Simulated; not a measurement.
**Ta$_{35}$N$_{18}$: single-point calculation (part 1 of 3)**

Ta$_{35}$N$_{18}$ (defect cell, 53 atoms in the cell), computed with DFT PBE, scalar-relativistic, plane waves, PAW, spin-polarised.

The structure derives from a Materials Project entry.

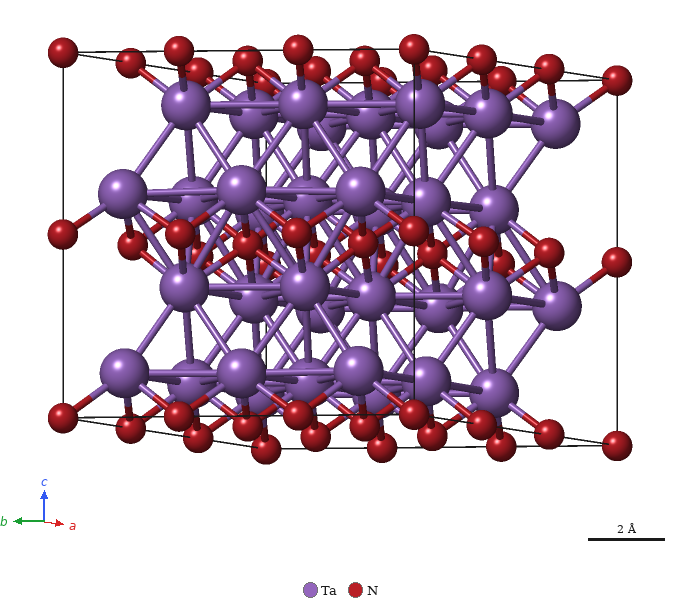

Figure 1. The structure (ball-and-stick view of the cell of the calculation, seen at an oblique angle). An atom can appear more than once, as a periodic image. Near neighbours in the periodic cell (some may lie outside the picture): Ta has 3 N at 2.16 to 2.21 Å and 12 Ta at 2.96 to 3.16 Å; Ta has 3 N at 2.12 to 2.21 Å and 11 Ta at 2.95 to 3.21 Å; N has 6 Ta at 2.16 to 2.21 Å; N has 5 Ta at 2.12 to 2.18 Å.

The input:
```yaml
crystal:
  lattice:
    - [9.338585, 0.0, 0.0]
    - [-4.669292, 8.087451, 0.0]
    - [0.0, 0.0, 9.739682]
  atoms:
    - { symbol: Ta, position: [0.2221263216, 0.111042391, 0.8696687731] }
    - { symbol: Ta, position: [0.2233013493, 0.4400036698, 0.3736603498] }
    - { symbol: Ta, position: [0.2219209795, 0.4442273518, 0.871891755] }
    - { symbol: Ta, position: [0.2232893663, 0.7832436371, 0.3736238841] }
    - { symbol: Ta, position: [0.2219439639, 0.7777164923, 0.8718466877] }
    - { symbol: Ta, position: [0.5498603074, 0.1098314689, 0.3736375158] }
    - { symbol: Ta, position: [0.5555282016, 0.1113325876, 0.8719246717] }
    - { symbol: Ta, position: [0.5499352515, 0.4400598586, 0.3736534444] }
    - { symbol: Ta, position: [0.5555432235, 0.4441724378, 0.8719016395] }
    - { symbol: Ta, position: [0.5555280936, 0.7777738223, 0.3716400921] }
    - { symbol: Ta, position: [0.5554854031, 0.7777038998, 0.8766476462] }
    - { symbol: Ta, position: [0.8931759866, 0.1099601215, 0.3736517251] }
    - { symbol: Ta, position: [0.8890523651, 0.1113054748, 0.8718619234] }
    - { symbol: Ta, position: [0.888818465, 0.4444192234, 0.370654586] }
    - { symbol: Ta, position: [0.8888326299, 0.444422339, 0.8737373539] }
    - { symbol: Ta, position: [0.89329088, 0.7833648873, 0.3736327839] }
    - { symbol: Ta, position: [0.8890193378, 0.777699651, 0.8718691433] }
    - { symbol: Ta, position: [0.11103336, 0.2221211279, 0.130411349], spin: 0.2 }
    - { symbol: Ta, position: [0.1144789016, 0.2188764346, 0.621250167], spin: 0.2 }
    - { symbol: Ta, position: [0.1113189856, 0.5555988487, 0.1267924911] }
    - { symbol: Ta, position: [0.1104576524, 0.5552390038, 0.6282779695] }
    - { symbol: Ta, position: [0.1110424536, 0.8887194434, 0.1302547482], spin: 0.2 }
    - { symbol: Ta, position: [0.1144422065, 0.8956190836, 0.621235958], spin: 0.2 }
    - { symbol: Ta, position: [0.4444098593, 0.2221750569, 0.1303547488], spin: 0.2 }
    - { symbol: Ta, position: [0.4377135376, 0.2188429043, 0.621271185], spin: 0.2 }
    - { symbol: Ta, position: [0.4440788811, 0.5548881524, 0.13058536] }
    - { symbol: Ta, position: [0.4467252722, 0.5602284681, 0.6300822942] }
    - { symbol: Ta, position: [0.4440688742, 0.8891219644, 0.1305753239] }
    - { symbol: Ta, position: [0.4467938563, 0.8865446503, 0.6300825206] }
    - { symbol: Ta, position: [0.7776311119, 0.2219705774, 0.1268211147] }
    - { symbol: Ta, position: [0.7780317669, 0.2227560718, 0.6282994881] }
    - { symbol: Ta, position: [0.7775596834, 0.5555507372, 0.1268229839] }
    - { symbol: Ta, position: [0.7780140682, 0.5552680474, 0.6283155616] }
    - { symbol: Ta, position: [0.7784091224, 0.8891603257, 0.1305659068] }
    - { symbol: Ta, position: [0.7730312057, 0.8865178207, 0.6300631702] }
    - { symbol: "N", position: [-5.24045e-05, -5.11984e-05, -0.0011518616] }
    - { symbol: "N", position: [-0.007042486, -0.003470468, 0.500894183], spin: 0.2 }
    - { symbol: "N", position: [0.0020387731, 0.3311831657, 0.0004569221] }
    - { symbol: "N", position: [-0.0005124539, 0.3337382757, 0.4993163848] }
    - { symbol: "N", position: [0.0020169283, 0.6708008307, 0.0004526724] }
    - { symbol: "N", position: [-0.0005350121, 0.665723458, 0.4993148515] }
    - { symbol: "N", position: [0.3332998294, -7.09582e-05, -0.0011171406] }
    - { symbol: "N", position: [0.3367265743, -0.0035299387, 0.5008555345], spin: 0.2 }
    - { symbol: "N", position: [0.3332633261, 0.3333046291, -0.0011278907] }
    - { symbol: "N", position: [0.3367607489, 0.3402124111, 0.5008671947], spin: 0.2 }
    - { symbol: "N", position: [0.3321620158, 0.6660805312, 0.0018442115] }
    - { symbol: "N", position: [0.3322647374, 0.66614499, 0.498608917] }
    - { symbol: "N", position: [0.667200622, 0.0010975084, 0.0018724592] }
    - { symbol: "N", position: [0.6671352408, 0.0010462973, 0.4985995526] }
    - { symbol: "N", position: [0.6624364555, 0.3311907756, 0.0004999844] }
    - { symbol: "N", position: [0.6675343288, 0.3337403637, 0.4992982813] }
    - { symbol: "N", position: [0.667167254, 0.6660492915, 0.001891454] }
    - { symbol: "N", position: [0.6671792577, 0.666133206, 0.4986116416] }
magnetization:
  spin_polarized: true
basis:
  ecutwfc: 420
  fft_grid_basis: typed
kpoints:
  mp_grid: { grid: [3, 3, 1] }
hamiltonian:
  xc: pbe
  pseudopotentials: { kind: paw }
scf:
  occupations: { method: gaussian, width: 0.05 }
output:
  forces: true
  stress: false
  eigenvalues: true
  bader: true
  write_density: true
  volumetric_format: npy
  populations: true
```

Hardware: 8 threads of Arm Neoverse V1, 24 GiB of memory available, shared host.

Launch command:
```bash
dft run input.yaml --threads 8 --pin off --max-ram 16384MiB --backend cpu --events-out ev --progress --plain --runs-dir out
```

The program's output:
```
Engine: dft, aarch64-unknown-linux-gnu
Pseudopotentials: kind: paw
Pseudopotential: Ta, paw, valence charge 13, recommended cutoff 420 eV (normal), Ta.paw
Pseudopotential: N, paw, valence charge 5, recommended cutoff 420 eV (normal), N.paw
Functional definition: PBE
  parameter kappa = 0.804
  parameter beta = 0.06672455060314922
  exchange = pbe_x(kappa = kappa, mu = beta*pi^2/3)
  correlation = pbe_c(beta = beta)
Crystal: 53 atoms, lattice volume = 735.593 Å³
Basis set: ecut = 420 eV, 14385 PW (Γ), exchange–correlation on 128×128×144 points (8 copies of the dense FFT grid, shifted against one another)
Bands: 329, of which v1, the nominal top of the filled ones, is band 273 counted from 1 (272 counted from 0)
Symmetry: 1 space group operations
Space group: P1 (ITA 1), of the structure as read, at distance tolerance 9.0e-5 Å
Magnetic group: BNS 1.1 (UNI 1), of the structure as read, at distance tolerance 9.0e-5 Å
k-points: 5 of 9 (time reversal used)
Non-local potential: Ta, projectors of the file, l = 0: 3, l = 1: 2, l = 2: 2, l = 3: 1
Non-local potential: N, projectors of the file, l = 0: 2, l = 1: 2, l = 2: 1
PAW form: soft (Blöchl's): semilocal exchange-correlation on the pseudo side does not see the compensation charge
PAW one-centre angular grid: Ta, 590 points (default); XC on 64 Gauss nodes
PAW one-centre angular grid: N, 110 points (default); XC on 64 Gauss nodes
Initial density: superposition of atomic densities (chi_scale 0.1, normalization cell, long waves kept (reshape's long-wave potential 0.13 eV rms))
Starting moments: Σ|m| = 1.8 μB on 9 of 53 sites
Initial wavefunctions: pseudopotential atomic-orbital guess
Functional: x = pbe(κ = 0.804, μ = 0.2195149727645171), c = pbe(β = 0.06672455060314922)
SCF iter   1: F=—  HF=-354592.822304 eV  |F-HF|=—  |Δ(HF+E_count)|=         —  Δρ=3.09e-2 (↑3.09e-2 ↓2.85e-2)  dr2=7.51e1  dr2_m=7.83e-2  M=0.282 μB ∫|m|=0.386 μB  β_m=0.30  ethr=3.10e-3  ⟨swp⟩=6.1  Hψ=12388  notcnv=0  defer=101
Mixer restart at iter 1: flushing history
preconditioner: auto → Kerker (q_TF=auto, 2.595 Å⁻¹)  [metal: Δε(μ)=0.018 eV  Ē_g=7.509 eV  σ=0.050 eV  W_gap=0.20  n_scr=212 (ndim 8)  ℏωp=22.3 eV  f_vac=0.001  D(μ)=37.66/eV (n_scr^D=362)]
spin=Collinear: Kerker preconditioning applied to the charge; magnetization (m = ρ↑ − ρ↓) channel mixes plain (no charge-response kernel on spin).
SCF iter   2: F=—  HF=-354586.734629 eV  |F-HF|=—  |Δ(HF+E_count)|=    6.09e0  Δρ=2.23e-2 (↑2.23e-2 ↓2.11e-2)  dr2=4.27e1  dr2_m=4.24e-2  M=0.261 μB ∫|m|=0.331 μB  β_m=0.65  ethr=3.10e-3  ⟨swp⟩=2.0  Hψ=4466  notcnv=0  defer=474
SCF iter   3: F=—  HF=-354583.185105 eV  |F-HF|=—  |Δ(HF+E_count)|=    3.55e0  Δρ=5.57e-3 (↑5.54e-3 ↓5.57e-3)  dr2=2.89e0  dr2_m=3.19e-4  M=0.049 μB ∫|m|=0.079 μB  β_m=0.70  ethr=3.10e-3  ⟨swp⟩=3.0  Hψ=5151  notcnv=0  defer=478
SCF iter   4: F=—  HF=-354582.530079 eV  |F-HF|=—  |Δ(HF+E_count)|=   6.55e-1  Δρ=2.71e-3 (↑2.70e-3 ↓2.71e-3)  dr2=2.47e-1  dr2_m=1.41e-4  M=0.010 μB ∫|m|=0.025 μB  β_m=0.73  ethr=5.30e-4  ⟨swp⟩=4.6  Hψ=5124  notcnv=0  defer=484
SCF iter   5: F=—  HF=-354582.591537 eV  |F-HF|=—  |Δ(HF+E_count)|=   6.15e-2  Δρ=8.70e-4 (↑8.39e-4 ↓8.70e-4)  dr2=4.43e-2  dr2_m=2.48e-5  M=0.003 μB ∫|m|=0.011 μB  β_m=0.81  ethr=4.52e-5  ⟨swp⟩=2.0  Hψ=4626  notcnv=0  defer=484
SCF iter   6: F=—  HF=-354582.607805 eV  |F-HF|=—  |Δ(HF+E_count)|=   1.63e-2  Δρ=3.52e-4 (↑3.47e-4 ↓3.52e-4)  dr2=1.17e-2  dr2_m=1.49e-6  M=0.001 μB ∫|m|=0.004 μB  β_m=0.91  ethr=8.13e-6  ⟨swp⟩=2.0  Hψ=4460  notcnv=0  defer=484
SCF iter   7: F=—  HF=-354582.608131 eV  |F-HF|=—  |Δ(HF+E_count)|=   3.27e-4  Δρ=1.61e-4 (↑1.61e-4 ↓1.61e-4)  dr2=3.70e-3  dr2_m=6.81e-8  M=0.000 μB ∫|m|=0.001 μB  β_m=0.95  ethr=2.14e-6  ⟨swp⟩=2.0  Hψ=4460  notcnv=0  defer=484
SCF iter   8: F=—  HF=-354582.608513 eV  |F-HF|=—  |Δ(HF+E_count)|=   3.81e-4  Δρ=8.96e-5 (↑8.94e-5 ↓8.96e-5)  dr2=6.89e-4  dr2_m=1.09e-8  M=-0.000 μB ∫|m|=0.000 μB  β_m=0.98  ethr=6.79e-7  ⟨swp⟩=2.0  Hψ=4460  notcnv=0  defer=484
SCF iter   9: F=—  HF=-354582.608525 eV  |F-HF|=—  |Δ(HF+E_count)|=   1.21e-5  Δρ=4.60e-5 (↑4.58e-5 ↓4.60e-5)  dr2=1.74e-4  dr2_m=4.15e-9  M=-0.000 μB ∫|m|=0.000 μB  β_m=0.99  ethr=1.26e-7  ⟨swp⟩=2.0  Hψ=4508  notcnv=0  defer=484
SCF iter  10: F=—  HF=-354582.608579 eV  |F-HF|=—  |Δ(HF+E_count)|=   5.44e-5  Δρ=2.91e-5 (↑2.91e-5 ↓2.89e-5)  dr2=4.96e-5  dr2_m=9.86e-10  M=-0.000 μB ∫|m|=0.000 μB  β_m=0.94  ethr=3.19e-8  ⟨swp⟩=2.0  Hψ=4602  notcnv=0  defer=484
SCF iter  11: F=—  HF=-354582.608580 eV  |F-HF|=—  |Δ(HF+E_count)|=   8.12e-7  Δρ=1.22e-5 (↑1.22e-5 ↓1.21e-5)  dr2=7.98e-6  dr2_m=3.04e-10  M=-0.000 μB ∫|m|=0.000 μB  β_m=0.97  ethr=9.10e-9  ⟨swp⟩=2.0  Hψ=4602  notcnv=0  defer=484
SCF iter  12: F=—  HF=-354582.608580 eV  |F-HF|=—  |Δ(HF+E_count)|=   5.25e-7  Δρ=5.71e-6 (↑5.66e-6 ↓5.71e-6)  dr2=1.65e-6  dr2_m=4.34e-11  M=-0.000 μB ∫|m|=0.000 μB  β_m=0.95  ethr=1.46e-9  ⟨swp⟩=2.0  Hψ=4620  notcnv=0  defer=484
SCF iter  13: F=—  HF=-354582.608580 eV  |F-HF|=—  |Δ(HF+E_count)|=   2.45e-8  Δρ=2.47e-6 (↑2.47e-6 ↓2.46e-6)  dr2=3.06e-7  dr2_m=5.07e-12  M=-0.000 μB ∫|m|=0.000 μB  β_m=0.94  ethr=3.03e-10  ⟨swp⟩=2.0  Hψ=4610  notcnv=0  defer=484
SCF iter  14: F=—  HF=-354582.608580 eV  |F-HF|=—  |Δ(HF+E_count)|=   2.82e-8  Δρ=1.03e-6 (↑1.03e-6 ↓1.03e-6)  dr2=7.07e-8  dr2_m=9.41e-13  M=0.000 μB ∫|m|=0.000 μB  β_m=0.97  ethr=5.62e-11  ⟨swp⟩=2.0  Hψ=4616  notcnv=0  defer=484
SCF iter  15: F=-354582.608580 eV  HF=-354582.608580 eV  |F-HF|=1.73e-8  |Δ(HF+E_count)|=   1.19e-8  Δρ=5.76e-7 (↑5.76e-7 ↓5.76e-7)  dr2=2.55e-8  dr2_m=1.92e-13  M=0.000 μB ∫|m|=0.000 μB  ethr=1.30e-11  ⟨swp⟩=13.0  Hψ=14324  notcnv=0
SCF 1 converged in 15 iterations: F = -354582.608580 eV  dr2 = 2.55e-8
  greatest PAW one-centre occupation: 0.999 electrons in one spin orbital (limit 2), on the Ta atom at site 10 (counted from 0), in its partial waves of l = 0
```

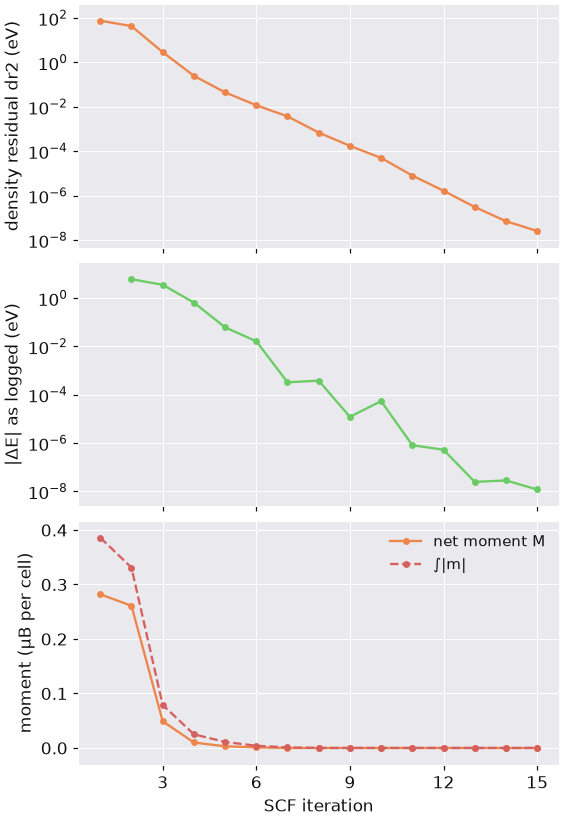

Figure 2. Convergence of the self-consistent field: density residual dr2, size of the energy change and magnetic moment against the SCF iteration. The residual falls at every step. The net moment goes from 0.3 to 0.0 μB per cell, and ∫|m| falls to zero.

```
WARN: the starting moments were not kept: the SCF closed with an absolute magnetisation of 2.6e-6 μB, where they sum to 1.8 μB in size (9 sites). That is at most 0.1 of that sum. Measured as dr2_m measures the in/out step, that magnetisation stands 5.3e-14 eV from none, at or under the dr2_threshold of 1.0e-7 eV: it is no larger than a step whose dr2_m would equal this threshold. The system may hold no moment; this SCF shows only that its start led to no more than that. To try another start: raise the starting moments (crystal.atoms[].spin, magnetization.per_species, magnetization.initial_magnetization, or on a non-collinear deck that types none of these the spinor_matrix: blocks that start its atoms; where the total moment is fixed, keep their sum and leave initial_magnetization as it is; typed ones take the place of any that the run laid by itself, positive ones on a crystal's lanthanoids without a Hubbard term where scf.initial_density.shell_occupations: [] is typed) or, if the notice of its spin-set hold's release reads "site moments contracting" or "site moments show no strong build", lengthen the hold (scf.mixing.spin_hold: { on: { confirm: 4 } }). Each may lead to a state that holds a moment. A second SCF, from the converged charge density, with the starting moments and any scf.initial_density.shell_occupations laid on it anew, would have followed, and was not run: the deck does not ask for one (magnetization.retry_lost_moments is false, the default). To let it run, set magnetization.retry_lost_moments: true and run the deck again, where that key's refused combinations let it; where memory then withholds it, that run's warning says so.
SCF converged after 15 iterations
Magnetization: 0.0000 μB (272.5000 up, 272.5000 down)
Absolute magnetization: 0.0000 μB (∫|ρ↑−ρ↓|, with the PAW one-centre terms)
Spin contamination: 0.0000 ħ² per cell (⟨S²⟩ above its minimum at these occupations)
Per-site moments (μB) at R_I (Å): [(-3.191513343371359e-8, 0.9048417151667575), (-2.410608149403674e-8, 0.8763575101212667), (1.8309910186901768e-8, 0.897233292078832), (-1.9747622351066177e-8, 0.8763488112600136), (2.2298926764599373e-8, 0.8974471620033407), (-2.072281092952548e-8, 0.8760625376449557), (2.09879616269134e-8, 0.8971870242749597), (-2.1432480477433063e-8, 0.8761566550532434), (1.770198126425245e-8, 0.8972870685537984), (6.411948550276528e-10, 0.9027602011164756), (5.49010758181137e-8, 0.8989220215297269), (-2.5896605882749925e-8, 0.8763354850879748), (1.2304491582383303e-8, 0.8972870943291269), (1.2816688738951717e-8, 0.901162631565005), (1.033705568866062e-7, 0.9107835583774231), (-2.4372712828379462e-8, 0.8762619238309426), (1.72617425966752e-8, 0.8973117416278367), (4.2403478602345616e-8, 0.8954238837241872), (1.3147842786005978e-8, 0.8862036539824085), (-4.1875252348640515e-9, 0.8915139874367505), (3.9743143190902734e-8, 0.9024267904141777), (3.3871528414185084e-8, 0.8946929611298149), (1.0264379396063072e-8, 0.8862215972645786), (2.7641523239023123e-8, 0.8951090902712633), (1.3220020145587186e-8, 0.8863648887648251), (6.577148472769278e-9, 0.9062162169438569), (1.2235916758147982e-8, 0.8990240354446074), (7.537722357500802e-9, 0.9061728790243253), (-7.709151985620421e-9, 0.8989880368149493), (-5.360063632389223e-9, 0.8915975607488891), (3.718032004290742e-8, 0.9024146428112244), (2.8547303817386925e-9, 0.8916082728900737), (3.329652674882223e-8, 0.9024420614582794), (1.5990820157122054e-8, 0.9062332583352489), (-1.898918130844658e-9, 0.8986726783743706), (-1.4176696347614246e-8, 0.8999941152521718), (-3.593421289677489e-8, 0.8762619238309426), (-2.3207093187034676e-8, 0.8954238837241872), (-1.0467034672660402e-8, 0.9013843807999733), (-1.8197574676244882e-8, 0.8946929611298149), (-1.198517072447303e-8, 0.9012556647534827), (-1.6071292535157933e-8, 0.8998900605474721), (-3.3463878172827956e-8, 0.8760625376449557), (-1.6309006324642625e-8, 0.9000410379484338), (-3.498739340955865e-8, 0.8761566550532434), (-1.436164217989739e-8, 0.8915139874367505), (2.6051565177283014e-10, 0.9027602011164756), (-1.406657286323292e-8, 0.8915975607488891), (5.356375143010569e-11, 0.9027639845521296), (-2.035379875878067e-8, 0.8951090902712633), (-1.0698212288523583e-8, 0.901162631565005), (-1.4572859140212843e-8, 0.8916082728900737), (-8.421247691253944e-10, 0.902844590466627)]
Free energy (F): -354582.608580 eV
Harris-Foulkes:  -354582.608580 eV  (|F-HF|=1.73e-8)
Internal energy: -354582.584039 eV  (E = F + TS)
E sigma→0 (E₀):  -354582.596309 eV
Entropy (-TS):   -0.024542 eV (-0.463 meV/atom)
Fermi energy:    18.871580 eV
--- Per-component energies (eV) ---
  E_band       = -3452.573236
  E_kinetic    = 15160.018375
  E_local      = -23356.356328  (includes V_loc(G=0)·N_el)
  E_nonlocal   = 1303.733502
  E_hartree    = 8133.791161
  E_xc         = -8737.439220
  E_vxc        = -8530.521503  (∫ρ·V_xc dr)
  E_paw        = -296169.116237  (= ΣΔE_a)
  E_vpaw       = -4297.037750  (= ΣTr[D̂ρ^β])
  E_aug_tail   = 0.007002  (compensation charges beyond the density's cutoff)
  E_ewald      = -50917.222293
  E_smearing   = -0.024542  (= −TS)
  E_closure    = 0.000000  (closes the sum)
  Σ components = -354582.608580   (vs F -354582.608580, Δ=0.00e0)
```

Run time: the run behind this (53 atoms in its input) took 4.6 min (wall time) on 8 threads of Arm Neoverse V1. The machine was shared, so the time is rough. The program was a development build.
